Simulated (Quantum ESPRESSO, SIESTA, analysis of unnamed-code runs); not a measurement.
# Where Mg_Ga puts its levels in GaN (F-43m) (SIESTA), part 2 of 3

Question: at which Fermi levels does Mg_Ga in GaN (F-43m) change its charge? Model: a cell of 54 host atoms with 1 Ga taken out and 1 Mg put in.

SIESTA 5.4.2; SIESTA numerical-orbital DFT, PBEsol, DZP basis, PseudoDojo 0.4.1 potentials converted to PSML; charged supercells in a uniform background, point-charge correction with alignment at far sites.

So far. Step 2 (Band edges): The gap at this level is 1.65 eV.

## 3. Relaxing each charge state

Level of this step: SIESTA numerical-orbital DFT, PBEsol, DZP basis, PseudoDojo 0.4.1 potentials converted to PSML; relaxation of all atoms of a defect supercell (SIESTA).

Each state starts from the atoms near the defect displaced at random, so that no symmetry of the ideal site is imposed. An odd electron count needs spin polarisation, and the total moment is held fixed to keep the state apart from its neighbours in spin. Charge 0 is shown in full.

Input file defect.fdf:

```
SystemName                      MgGa26N27
SystemLabel                     defect
NumberOfSpecies                 3
NumberOfAtoms                   54
%block ChemicalSpeciesLabel
  1   31 Ga
  2    7 N
  3   12 Mg
%endblock ChemicalSpeciesLabel
LatticeConstant                 1.0 Ang
%block LatticeVectors
     0.002625000     6.793473000     6.793473000
     6.793473000     0.002625000     6.793473000
     6.793473000     6.793473000     0.002625000
%endblock LatticeVectors
AtomicCoordinatesFormat         Fractional
%block AtomicCoordinatesAndAtomicSpecies
    -0.000014128    -0.000014128    -0.000014128  1
     0.083306456     0.083306456     0.083306456  2
    -0.000014128    -0.000014128     0.333319205  1
     0.084553243     0.082262228     0.411463674  2
     0.001087096    -0.001999575     0.672025916  1
     0.084635014     0.077812785     0.754662552  2
    -0.000014128     0.333319205    -0.000014128  1
     0.077017876     0.419603007     0.085389418  2
    -0.000014128     0.333319205     0.333319205  1
     0.083306456     0.416639789     0.416639789  2
    -0.000014128     0.333319205     0.666652538  1
     0.079914008     0.414042630     0.749970894  2
     0.002707541     0.660317211     0.001535928  1
     0.085146456     0.747157131     0.088398454  2
    -0.000014128     0.666652538     0.333319205  1
     0.084626932     0.752411455     0.410319215  2
     0.004280095     0.669596861     0.663694919  1
     0.079486685     0.747817740     0.755886790  2
     0.333319205    -0.000014128    -0.000014128  1
     0.416639789     0.083306456     0.083306456  2
     0.336786091     0.003426133     0.331662834  1
     0.413826032     0.085929288     0.412298750  2
     0.334314417    -0.005916268     0.670887323  1
     0.416639789     0.083306456     0.749973123  2
     0.329218560     0.330160031     0.002896696  1
     0.422517906     0.414177341     0.079628576  2
     0.333319205     0.333319205     0.333319205  1
     0.414219108     0.417706953     0.422126465  2
     0.332146895     0.338756225     0.661857312  1
     0.418612814     0.417207360     0.753535613  2
     0.338613438     0.666180675     0.000247924  1
     0.416639789     0.749973123     0.083306456  2
     0.334379552     0.672001601     0.328712810  1
     0.411254910     0.748811279     0.421014896  2
     0.334130783     0.660835819     0.667262610  3
     0.416891654     0.751381165     0.744105287  2
     0.666652538    -0.000014128    -0.000014128  1
     0.749973123     0.083306456     0.083306456  2
     0.666652538    -0.000014128     0.333319205  1
     0.749973123     0.083306456     0.416639789  2
     0.666652538    -0.000014128     0.666652538  1
     0.749973123     0.083306456     0.749973123  2
     0.666652538     0.333319205    -0.000014128  1
     0.749973123     0.416639789     0.083306456  2
     0.666652538     0.333319205     0.333319205  1
     0.752280345     0.413247261     0.421470123  2
     0.670540484     0.327351747     0.668505507  1
     0.751562959     0.414540257     0.755081492  2
     0.666652538     0.666652538    -0.000014128  1
     0.749973123     0.749973123     0.083306456  2
     0.671204858     0.669182106     0.330773461  1
     0.751547579     0.754920038     0.411648074  2
     0.670714343     0.664449234     0.669666322  1
     0.749973123     0.749973123     0.749973123  2
%endblock AtomicCoordinatesAndAtomicSpecies
%block kgrid.MonkhorstPack
    2   0   0  0.50
    0   2   0  0.50
    0   0   2  0.50
%endblock kgrid.MonkhorstPack
XC.Functional                   GGA
XC.Authors                      PBEsol
PAO.BasisSize                   DZP
PAO.EnergyShift                 0.005 Ry
Mesh.Cutoff                     300 Ry
Spin                            polarized
%block DM.InitSpin
    18   0.200
    30   0.200
    34   0.200
    35   0.200
    36   0.200
%endblock DM.InitSpin
Spin.Fix                        true
Spin.Total                      1.0
OccupationFunction              FD
ElectronicTemperature           0.01 eV
MaxSCFIterations                150
SCF.MustConverge                true
SCF.Mixer.Method                Pulay
SCF.Mixer.Weight                0.1
SCF.Mixer.History               10
SCF.DM.Tolerance                3.0e-4
SCF.H.Tolerance                 3.0e-3 eV
WriteForces                     true
Charge.Mulliken                 end
SaveRho                         true
SaveElectrostaticPotential      true
Charge.Hirshfeld                end
Charge.Voronoi                  end
MD.TypeOfRun                    Broyden
MD.Steps                        90
MD.MaxForceTol                  0.04 eV/Ang
MD.MaxDispl                     0.15 Ang
WriteCoorStep                   true
AtomCoorFormatOut               Fractional
```

On the command line:

```
OMP_NUM_THREADS=1 siesta defect.fdf > defect.out
```

The program printed:

```text
Version         : 5.4.2

                           ***********************
                           *  WELCOME TO SIESTA  *
                           ***********************

[...]
reinit: Reading from file defect.fdf

reinit: -----------------------------------------------------------------------
reinit: System Name: MgGa26N27
reinit: -----------------------------------------------------------------------
reinit: System Label: defect
reinit: -----------------------------------------------------------------------

[...]
initatom: Reading input for the pseudopotentials and atomic orbitals ----------
Species number:   1 Atomic number:   31 Label: Ga
Species number:   2 Atomic number:    7 Label: N
Species number:   3 Atomic number:   12 Label: Mg

[... pseudopotential checks and orbital generation ...]

prinput: Basis input

PAO.BasisType split

%block ChemicalSpeciesLabel
    1   31 Ga                      # Species index, atomic number, species label
    2    7 N                       # Species index, atomic number, species label
    3   12 Mg                      # Species index, atomic number, species label
%endblock ChemicalSpeciesLabel

%block PAO.Basis                 # Define Basis set
# WARNING: This information might be incomplete!
Ga                    4                    # Species label, number of l-shells
 n=4   0   2                         # n, l, Nzeta
   6.217      4.287
   1.000      1.000
 n=4   1   2                         # n, l, Nzeta
   8.738      6.186
   1.000      1.000
 n=3   2   1                         # n, l, Nzeta
   3.373
   1.000
 n=4   2   1                         # n, l, Nzeta
   8.738
   1.000
N                     2                    # Species label, number of l-shells
 n=2   0   2                         # n, l, Nzeta
   4.265      2.697
   1.000      1.000
 n=2   1   2 P   1                   # n, l, Nzeta, Polarization, NzetaPol
   5.254      3.313
   1.000      1.000
Mg                    4                    # Species label, number of l-shells
 n=2   0   1                         # n, l, Nzeta
   2.491
   1.000
 n=3   0   2                         # n, l, Nzeta
   7.764      5.512
   1.000      1.000
 n=2   1   1                         # n, l, Nzeta
   2.793
   1.000
 n=3   1   1                         # n, l, Nzeta
   7.764
   1.000
%endblock PAO.Basis

prinput: ----------------------------------------------------------------------

coor:   Atomic-coordinates input format  =     Fractional

[...]
siesta: System type = bulk

initatomlists: Number of atoms, orbitals, and projectors:     54   828   692

[... echo of the settings ...]

siesta: k-grid: Number of k-points = 4
siesta: k-points from Monkhorst-Pack grid
siesta: k-cutoff (effective) =     9.604 Ang
siesta: k-point supercell and displacements
siesta: k-grid:     2     0     0      0.500
siesta: k-grid:     0     2     0      0.500
siesta: k-grid:     0     0     2      0.500

diag: Algorithm                                     = D&C
diag: Absolute tolerance                            =  0.100E-15
diag: Orthogonalization factor                      =  0.100E-05

superc: Internal auxiliary supercell:     5 x     5 x     5  =     125
superc: Number of atoms, orbitals, and projectors:   6750 103500  86500

                     ====================================
                        Begin Broyden opt. move =      0
                     ====================================

[...]
superc: Internal auxiliary supercell:     5 x     5 x     5  =     125
superc: Number of atoms, orbitals, and projectors:   6750 103500  86500

outcell: Unit cell vectors (Ang):
        0.002625    6.793473    6.793473
        6.793473    0.002625    6.793473
        6.793473    6.793473    0.002625

outcell: Cell vector modules (Ang)   :    9.607422    9.607422    9.607422
outcell: Cell angles (23,13,12) (deg):     59.9744     59.9744     59.9744
outcell: Cell volume (Ang**3)        :    626.6914
[...]
Initializing Density Matrix...

[...]
DM filled with atomic data (user-defined):

InitMesh: MESH = 90 x 90 x 90 = 729000
InitMesh: Mesh cutoff (required, used) =   300.000   363.661 Ry

[...]
iscf     Eharris(eV)        E_KS(eV)     FreeEng(eV)     dDmax     Ef_up Ef_dn(eV) dHmax(eV)
   scf:    1   -62894.252411   -63158.015494   -63158.019754  0.720260 -8.115523 -8.528698 12.133813
[...]
scf:    2   -63227.406855   -63194.801075   -63194.805393  0.044337 -7.550098 -7.936573  7.706829
[...]
scf:    3   -63247.953611   -63232.130722   -63232.135086  0.092159 -6.210704 -6.536409  2.852646
[...]
scf:    4   -63232.615354   -63232.736936   -63232.740544  0.096342 -6.216583 -6.598478  1.650601
[...]
scf:    5   -63232.966546   -63232.895834   -63232.900148  0.026212 -6.160911 -6.524716  0.921811
[...]
scf:    6   -63233.070880   -63232.995292   -63233.000027  0.019770 -6.184588 -6.534753  0.503376
[...]
scf:    7   -63233.017434   -63233.011455   -63233.016102  0.011103 -6.182292 -6.524693  0.562851
[...]
scf:    8   -63233.043832   -63233.034573   -63233.038991  0.014597 -6.212077 -6.556455  0.155334
[...]
scf:    9   -63233.035305   -63233.035935   -63233.040567  0.007629 -6.213127 -6.553750  0.065169
[...]
DM extrapolation coefficients:
1   1.00000
New DM after history re-use:

[...]
iscf     Eharris(eV)        E_KS(eV)     FreeEng(eV)     dDmax     Ef_up Ef_dn(eV) dHmax(eV)
   scf:    1   -63234.047665   -63234.048346   -63234.053117  0.026937 -6.221027 -6.553260  0.037569
[...]
scf:    2   -63234.037678   -63234.045130   -63234.049838  0.008187 -6.222336 -6.555692  0.231105
[...]
scf:    3   -63234.049004   -63234.048541   -63234.053314  0.006981 -6.221894 -6.553620  0.007440
[...]
scf:    4   -63234.048566   -63234.048556   -63234.053329  0.000161 -6.221420 -6.553555  0.002835
     spin moment: {S} , |S| = {        0.0        0.0    1.00000 }     1.00000

SCF Convergence by DM+H criterion
[...]
SCF cycle converged after 4 iterations

[...]
siesta: E_KS(eV) =           -63234.0486

siesta: Atomic forces (eV/Ang):
     1    0.008631   -0.010463    0.014062
     2   -0.000416    0.012127   -0.003873
     3   -0.005691    0.010862    0.000064
     4    0.008295    0.000220    0.006543
     5    0.006235   -0.019846    0.006668
     6    0.011606   -0.018120    0.010495
     7   -0.001630    0.020633    0.003867
     8   -0.005971    0.010547    0.023821
     9    0.004359   -0.001071    0.018195
    10    0.001768    0.002815    0.007004
[...]
50   -0.011616   -0.005158    0.006844
    51   -0.009830   -0.012065   -0.000842
    52   -0.000382    0.005264   -0.015740
    53    0.019815   -0.012953   -0.007878
    54   -0.003014    0.008728   -0.010157
   Tot    0.018498   -0.052167    0.010359
   Max    0.031866
   Res    0.011588    sqrt( Sum f_i^2 / 3N )
   Max    0.031866    constrained

Stress tensor Voigt[x,y,z,yz,xz,xy] (kbar):       -8.44       -8.54       -8.53       -2.88       -2.78       -2.89
[...]
outcoor: Relaxed atomic coordinates (fractional):
    0.00083749   -0.00133483    0.00031019   1       1  Ga
    0.08347753    0.08324748    0.08309847   2       2  N
    0.00008990    0.00012634    0.33344507   1       3  Ga
    0.08334769    0.08288338    0.41714954   2       4  N
    0.00077158   -0.00197843    0.66791519   1       5  Ga
    0.08415234    0.08222469    0.75027030   2       6  N
   -0.00003599    0.33356435   -0.00023660   1       7  Ga
    0.08284174    0.41563136    0.08457711   2       8  N
   -0.00006467    0.33264522    0.33443130   1       9  Ga
    0.08347360    0.41614934    0.41701628   2      10  N
    0.00103587    0.33215548    0.66709142   1      11  Ga
    0.08334876    0.41649201    0.74973877   2      12  N
    0.00036695    0.66616400    0.00037855   1      13  Ga
    0.08452375    0.74865340    0.08371009   2      14  N
    0.00074725    0.66628677    0.33357264   1      15  Ga
    0.08365335    0.75015492    0.41608157   2      16  N
    0.00009621    0.66736558    0.66687096   1      17  Ga
    0.07276776    0.75215364    0.75443675   2      18  N
    0.33405816    0.00005789   -0.00069551   1      19  Ga
    0.41692766    0.08256798    0.08348792   2      20  N
[...]
0.33407405    0.66591405    0.66713687   3      35  Mg
[...]
0.66618206    0.33420842    0.33418274   1      45  Ga
    0.75012442    0.41634958    0.41781984   2      46  N
    0.66644942    0.33243059    0.66847090   1      47  Ga
    0.75119465    0.41577597    0.75032646   2      48  N
    0.66735144    0.66729837   -0.00042849   1      49  Ga
    0.75021737    0.74952311    0.08399671   2      50  N
    0.66627412    0.66703832    0.33417487   1      51  Ga
    0.75087203    0.74993432    0.41658998   2      52  N
    0.66649334    0.66696985    0.66768755   1      53  Ga
    0.75051198    0.75004042    0.74970847   2      54  N

[...]
siesta: Final energy (eV):
siesta:  Band Struct. =   -8356.491045
siesta:       Kinetic =   50449.620429
siesta:       Hartree =   16050.789308
[...]
siesta:         Exch. =  -16061.990443
siesta:         Corr. =   -1040.850701
[...]
siesta:   Exch.-corr. =  -17102.841144
siesta:  Ion-electron =  -78627.056566
siesta:       Ion-ion =  -34004.560583
[...]
siesta:         Total =  -63234.048556
siesta:      Fermi_up =      -6.221420
siesta:      Fermi_dn =      -6.553555

siesta: Stress tensor (static) (eV/Ang**3):
siesta:    -0.005266   -0.001806   -0.001734
siesta:    -0.001806   -0.005328   -0.001798
siesta:    -0.001734   -0.001798   -0.005325

siesta: Cell volume =        626.691445 Ang**3

siesta: Pressure (static):
siesta:                Solid            Molecule  Units
siesta:           0.00005779          0.00006216  Ry/Bohr**3
siesta:           0.00530626          0.00570690  eV/Ang**3
siesta:           8.50156038          9.14346063  kBar

[...]
mulliken: Qtot =      242.000

[...]
mulliken: Qtot =      241.000

Mulliken Atomic Populations:
Atom #   charge [q] valence [e]      Sz [e]  Species
     1     0.914309   12.085691   -0.003096  Ga
     2    -0.851299    5.851299    0.021597  N
     3     0.913148   12.086852   -0.003244  Ga
     4    -0.859993    5.859993    0.024893  N
     5     0.788593   12.211407   -0.008541  Ga
     6    -0.860375    5.860375    0.023821  N
     7     0.912905   12.087095   -0.003304  Ga
     8    -0.860136    5.860136    0.024951  N
     9     0.856002   12.143998   -0.003887  Ga
    10    -0.863908    5.863908    0.016346  N
    11     0.857117   12.142883   -0.003432  Ga
    12    -0.860731    5.860731    0.024053  N
    13     0.790355   12.209645   -0.008516  Ga
    14    -0.860433    5.860433    0.023769  N
    15     0.857300   12.142700   -0.003379  Ga
    16    -0.860722    5.860722    0.023802  N
    17     0.792148   12.207852   -0.008701  Ga
    18    -0.948738    5.948738    0.123238  N
    19     0.859952   12.140048   -0.005476  Ga
    20    -0.848808    5.848808    0.068244  N
[...]
35     1.684379    8.315621   -0.003766  Mg
[...]
45     0.912610   12.087390   -0.003276  Ga
    46    -0.860073    5.860073    0.024972  N
    47     0.788870   12.211130   -0.008749  Ga
    48    -0.860397    5.860397    0.023829  N
    49     0.860150   12.139850   -0.005441  Ga
    50    -0.848923    5.848923    0.066812  N
    51     0.788244   12.211756   -0.008430  Ga
    52    -0.860313    5.860313    0.023763  N
    53     0.792284   12.207716   -0.004090  Ga
    54    -0.852948    5.852948    0.047244  N
 Total    -0.000000                1.000000

[...]
Job completed
```

The steps and moves of this run count from the displaced start.

Step by step:

```
step  energy less that of the first step (eV)  largest force (eV/Å)
   0                                   0.0000                2.5582
   1                                  -0.7310                1.2837
   2                                  -0.9614                0.3974
   3                                  -0.9934                0.1927
   4                                  -1.0043                0.0861
   5                                  -1.0089                0.0463
   6                                  -1.0121                0.0381
```

The atoms that moved most (Å):

```
atom      dx      dy      dz  length
 N34  -0.072  -0.041   0.093   0.125
 N30  -0.081   0.020  -0.075   0.112
 N36   0.061   0.084   0.034   0.110
 N18   0.019  -0.055  -0.016   0.061
Ga29  -0.003   0.050  -0.026   0.057
  N4   0.043   0.031  -0.004   0.053
 N22   0.015   0.047   0.004   0.050
Ga51   0.008  -0.010  -0.048   0.050
```

Neighbours of Mg35 at the end:

```
atom  distance (Å)
 N36         2.028
 N18         2.049
 N34         2.049
 N30         2.051
Ga31         3.191
Ga51         3.194
 Ga5         3.195
Ga23         3.195
Ga47         3.197
Ga29         3.198
Ga25         3.201
Ga53         3.201
Ga21         3.202
Ga13         3.203
Ga17         3.203
Ga33         3.209
```

Energies on the run's own zero. States near gap, by row:

```
spin  k  band  energy (eV)  filled by count
  up  0   238       -6.995                1
  up  0   239        -6.92                1
  up  0   240       -6.919                1
  up  0   241       -6.508                1
  up  0   242       -6.507                1
  up  0   243       -4.066                0
  up  0   244       -2.437                0
  up  0   245       -2.284                0
  up  0   246       -2.276                0
  up  1   238       -7.115                1
  up  1   239       -7.022                1
  up  1   240       -6.898                1
  up  1   241       -6.711                1
  up  1   242       -6.663                1
  up  1   243       -3.098                0
  up  1   244       -2.755                0
  up  1   245       -2.554                0
  up  1   246       -2.011                0
down  0   237       -7.068                1
down  0   238       -6.947                1
down  0   239       -6.822                1
down  0   240        -6.82                1
down  0   241       -6.409                1
down  0   242       -6.407                0
down  0   243       -4.044                0
down  0   244       -2.422                0
down  0   245       -2.279                0
down  1   237       -7.147                1
down  1   238       -7.051                1
down  1   239       -6.973                1
down  1   240       -6.824                1
down  1   241       -6.657                1
down  1   242       -6.546                0
down  1   243       -3.065                0
down  1   244       -2.751                0
down  1   245       -2.528                0
```

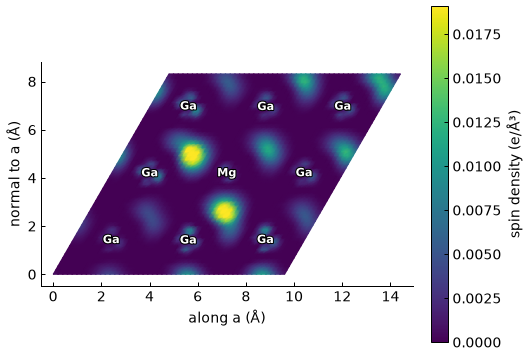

Spin density in the ac plane at fractional y = 0.667, through the centre, with atoms of Ga and Mg within 0.45 Å of it.

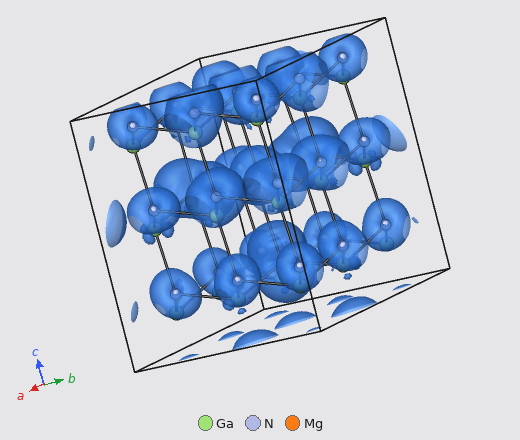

Surface of spin density = 0.0052 e/Å³, which holds about 70 % of the integral of its size.

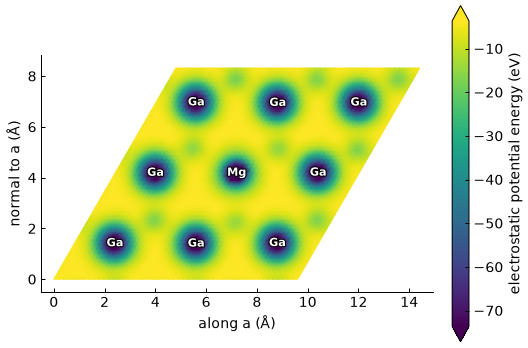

Electrostatic potential energy in the ac plane at fractional y = 0.667, through the centre, with atoms of Ga and Mg within 0.45 Å of it. With pseudopotentials it is smooth inside the atoms' cores, unlike the true potential.

The states that were run, at 2×2×2 shifted by half a step, on 1 MPI rank of Arm Neoverse V2, shared host:

```
charge  moment (μB)    outcome  structures computed  largest displacement of a host atom from its site (Å)  lowest empty less highest filled level (eV)
    −1            0  converged                    7                                                   0.08                                         2.33
    +1            0  converged                    6                                                   0.11                                        -0.15
     0            1  converged                    7                                                   0.10                                        -0.14
    +1            2  converged                    7                                                   0.10                                        -0.12
```

At charge +1 (moment 0 μB), 0 and +1 (moment 2 μB) filled and empty levels, counted over both spins and all k-points, touch or overlap: the last carrier shares a level or a band, or the held moment keeps an electron of one spin above an empty level of the other.

Against the host's sites the lattice moves most at charge +1 (0.11 Å); the smallest move among the states is 0.08 Å.

(Part 2 of 3 ends here.)

[Logs are printed without paths, hosts, clocks, repeated set-up lines and the standing remarks that a program may print on its own settings, such as how far it seeks lower states.]

[Hosts, paths, dates, database ids (printed as entryN), source tags and the programs' standing remarks are cut or masked in the printed files.]

[For some hosts the program warned that the k-mesh of the response run may be too coarse for force constants and the static dielectric constant; such warnings are not shown here.]

[Charge tables in the logs are Mulliken or Hirshfeld populations, whose sizes and signs can differ; where basis functions stand at a vacancy, SIESTA counts their charge against the missing atom's valence.]

[In relaxation paths of CP2K, step 0 can be the structure after the first move, since the trajectory file begins there, and the last row can be the final structure solved once more.]

[This study's Quantum ESPRESSO runs used version 7.5.]
